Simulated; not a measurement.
**Single-point calculation of SiC**

SiC (4 atoms in the cell), computed with DFT, PBE, plane waves, PAW, no spin polarisation.

The structure derives from an entry of the Crystallography Open Database. Figures and captions count atoms from 1; the log counts them from 0 in places.

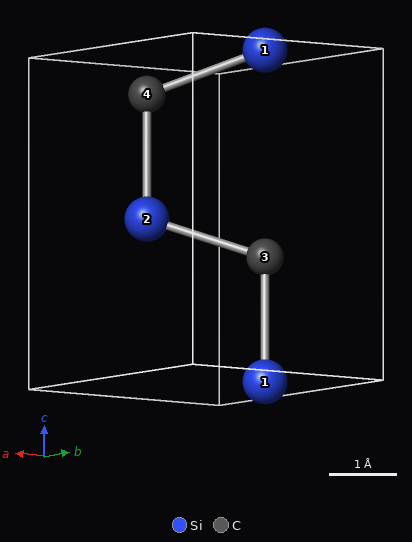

Figure 1. The structure (ball-and-stick view of the cell of the calculation, seen at an oblique angle; atoms are numbered from 1 in the order of the input). Near neighbours in the crystal (not all of them lie inside the picture): Si has 4 C at 1.89 to 1.91 Å; C has 4 Si at 1.89 to 1.91 Å.

### Summary

| quantity | value |
| --- | --- |
| outcome | converged |
| space group (tolerance 0.01 Å) | P6₃mc (186) |
| electrons treated | 16 |
| free energy | −1774.3091 eV |
| Fermi energy | 10.590 eV |
| gap on the k-point mesh | 2.31 eV |
| pressure | 0.02 GPa |
| largest force (length of the vector) | 0.002 eV/Å |
| hardware | 1 thread of Arm Neoverse V1, 24 GiB of memory available, shared host |
| wall time | 3.9 s |
| peak memory | 0.32 GiB |

### Notes

Settings chosen away from the usual ones: scf.occupations.method set to methfessel_paxton (from gaussian); scf.occupations.width set to 0.01 (from 0.02).

### The input
```yaml
crystal:
  lattice:
    - [3.0919867084, 0.0, 0.0]
    - [-1.5459933542, 2.6777390377, 0.0]
    - [0.0, 0.0, 5.0737648346]
  atoms:
    - { symbol: Si, position: [0.3333333333, 0.6666666667, 0.004563669] }
    - { symbol: Si, position: [0.6666666667, 0.3333333333, 0.504563669] }
    - { symbol: C, position: [0.3333333333, 0.6666666667, 0.380436331] }
    - { symbol: C, position: [0.6666666667, 0.3333333333, 0.880436331] }
basis:
  ecutwfc: 420
kpoints:
  mp_grid: { grid: [12, 12, 6] }
hamiltonian:
  xc: pbe
scf:
  occupations: { method: methfessel_paxton, width: 0.01 }
output:
  forces: true
  eigenvalues: true
  stress: true
```

Command:
```bash
dft run input.yaml --threads 1 --pin off --max-ram 2560MiB --backend cpu --events-out ev --progress --plain --runs-dir out
```

### Log
```
Engine: dft, aarch64-unknown-linux-gnu
Pseudopotentials: kind: paw
Pseudopotential: Si, paw, valence charge 4, recommended cutoff 420 eV (normal), Si.paw
Pseudopotential: C, paw, valence charge 4, recommended cutoff 420 eV (normal), C.paw
Functional definition: PBE
  parameter kappa = 0.804
  parameter beta = 0.06672455060314922
  exchange = pbe_x(kappa = kappa, mu = beta*pi^2/3)
  correlation = pbe_c(beta = beta)
Crystal: 4 atoms, lattice volume = 42.008 Å³
Basis set: ecut = 420 eV, 809 PW (Γ), exchange–correlation on 48×48×72 points (8 copies of the dense FFT grid, shifted against one another)
Bands: 12, of which v1, the nominal top of the filled ones, is band 8 counted from 1 (7 counted from 0)
Symmetry: 12 space group operations
Space group: P63mc (ITA 186), of the structure as read, at distance tolerance 3.5e-5 Å
k-points: 76 of 864 (time reversal used)
Non-local potential: Si, projectors of the file, l = 0: 2, l = 1: 2, l = 2: 2
Non-local potential: C, projectors of the file, l = 0: 2, l = 1: 2, l = 2: 1
PAW form: soft (Blöchl's): semilocal exchange-correlation on the pseudo side does not see the compensation charge
PAW one-centre angular grid: Si, 110 points (default); XC on 64 Gauss nodes
PAW one-centre angular grid: C, 110 points (default); XC on 64 Gauss nodes
Initial density: superposition of atomic densities (neutral atoms: chi_scale 0, normalization atom), corrected by the library's trained network
Initial wavefunctions: pseudopotential atomic-orbital guess
Functional: x = pbe(κ = 0.804, μ = 0.2195149727645171), c = pbe(β = 0.06672455060314922)
SCF iter   1: F=—  HF=-1774.309259 eV  |F-HF|=—  |Δ(HF+E_count)|=         —  Δρ=2.65e-3  dr2=3.19e-3  ethr=1.77e-3  ⟨swp⟩=5.8  Hψ=6286  notcnv=0
preconditioner: auto → none  [insulator: Δε(μ)=2.281 eV  Ē_g=11.799 eV  σ=0.010 eV  W_gap=1.00  n_scr=2 (ndim 8)  ℏωp=22.9 eV  f_vac=0.000  D(μ)=0.00/eV (n_scr^D=0)  ε∞_Penn≈4.8]
SCF iter   2: F=—  HF=-1774.309075 eV  |F-HF|=—  |Δ(HF+E_count)|=   1.84e-4  S|Δr|=    0.00e0  Δρ=9.44e-4  dr2=2.37e-4  ethr=1.99e-5  ⟨swp⟩=2.3  Hψ=2428  notcnv=0
SCF iter   3: F=—  HF=-1774.309092 eV  |F-HF|=—  |Δ(HF+E_count)|=   1.76e-5  S|Δr|=    0.00e0  Δρ=3.98e-4  dr2=2.72e-5  ethr=1.48e-6  ⟨swp⟩=2.0  Hψ=1418  notcnv=0
SCF iter   4: F=—  HF=-1774.309078 eV  |F-HF|=—  |Δ(HF+E_count)|=   1.41e-5  S|Δr|=    0.00e0  Δρ=6.63e-5  dr2=8.40e-7  ethr=1.70e-7  ⟨swp⟩=2.5  Hψ=1498  notcnv=0
SCF iter   5: F=-1774.309080 eV  HF=-1774.309079 eV  |F-HF|=1.12e-8  |Δ(HF+E_count)|=   1.48e-6  S|Δr|=    0.00e0  Δρ=4.98e-6  dr2=3.98e-9  ethr=6.25e-10  ⟨swp⟩=5.9  Hψ=4683  notcnv=0
SCF 1 converged in 5 iterations: F = -1774.309080 eV  dr2 = 3.98e-9
  greatest PAW one-centre occupation: 0.644 electrons in one spin orbital (limit 2), on the C atom at site 2 (counted from 0), in its partial waves of l = 0
```

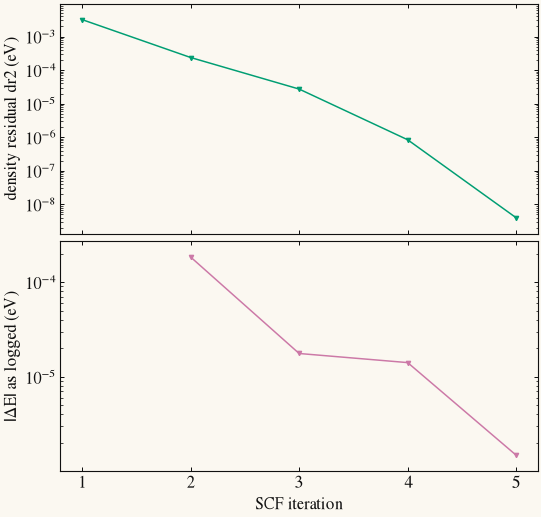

Figure 2. Convergence of the self-consistent field: density residual dr2 and size of the energy change against the SCF iteration. The residual falls at every step.

```
SCF converged after 5 iterations
Stability not checked: this state was not tested for a lower state beside it, because cold or Methfessel-Paxton smearing, or corrected tetrahedra, fill the levels in a way that the test cannot read (fill_not_monotonic; see scf.lower_state_search)
Free energy (F): -1774.309080 eV
Harris-Foulkes:  -1774.309079 eV  (|F-HF|=1.12e-8)
Internal energy: -1774.309080 eV  (E = F + TS)
E sigma→0 (E₀):  -1774.309080 eV
Fermi energy:    10.589915 eV
Step filling:    the computed levels leave a gap of 2.3086 eV = 230.9 smearing widths at the electron count; against every level under it full and every level over it empty, smearing changes F+E_penalty+E_count by +0.00e0 meV and its σ→0 estimate by +0.00e0 meV
--- Per-component energies (eV) ---
  E_band       = 55.088862
  E_kinetic    = 269.973569
  E_local      = -212.413755  (includes V_loc(G=0)·N_el)
  E_nonlocal   = 103.279719
  E_hartree    = 65.331630
  E_xc         = -210.546707
  E_vxc        = -218.143894  (∫ρ·V_xc dr)
  E_paw        = -1224.024242  (= ΣΔE_a)
  E_vpaw       = -18.270098  (= ΣTr[D̂ρ^β])
  E_aug_tail   = 0.000025  (compensation charges beyond the density's cutoff)
  E_ewald      = -565.909319
  E_smearing   = -0.000000  (= −TS)
  E_closure    = -0.000000  (closes the sum)
  Σ components = -1774.309080   (vs F -1774.309080, Δ=0.00e0)
--- Forces (eV/Å), atoms counted from 1 ---
  atom   1  Si    -0.00000000    -0.00000000     0.00211147
  atom   2  Si     0.00000000     0.00000000     0.00211147
  atom   3  C     -0.00000000    -0.00000000    -0.00209321
  atom   4  C     -0.00000000     0.00000000    -0.00209321
  max |Σ_I F_I| component: 3.65e-5 eV/Å
--- Stress (GPa, compression-positive) ---
        0.000634       0.000000       0.000000
        0.000000       0.000634       0.000000
        0.000000       0.000000       0.046680
  P = ⅓ Tr σ = 0.0160 GPa (0.160 kbar)
--- Band table (eV; the first three rows and the last of 76) ---
  k-point 0: bands = ["-6.0093", "-2.4991", "0.8285", "8.1269", "8.1269", "9.3289", "9.4356", "9.4356", "14.1039", "15.4681", "16.0136", "16.0136"]
  k-point 1: bands = ["-5.8752", "-3.0293", "1.5769", "8.2020", "8.2020", "8.5935", "9.3332", "9.3332", "14.2294", "16.0131", "16.0624", "16.0624"]
  k-point 2: bands = ["-5.4768", "-3.9710", "3.1590", "6.9445", "8.4153", "8.4153", "9.0658", "9.0658", "14.6004", "15.9423", "16.2699", "16.2699"]
  k-point 75: bands = ["-1.2895", "-1.2895", "1.7349", "1.7349", "3.8773", "3.8773", "7.7118", "7.7118", "14.4325", "14.4325", "15.4295", "15.4296"]
```

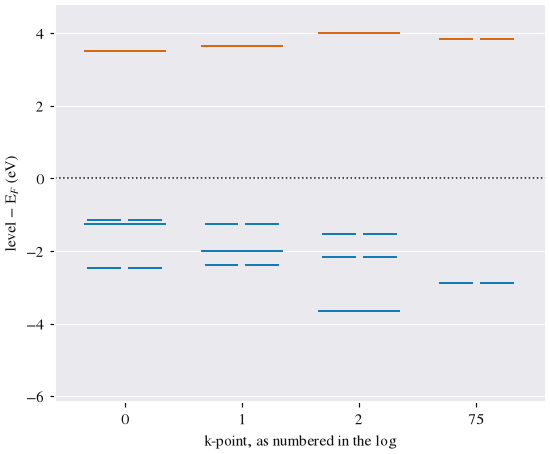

Figure 3. Kohn–Sham levels near the Fermi level (dotted) at the few k-points that the log prints; levels within 0.02 eV of each other stand side by side. Among these points the highest filled and lowest empty levels are 4.67 eV apart; the gap on the full mesh, 2.31 eV, has an edge at a point that isn't printed.
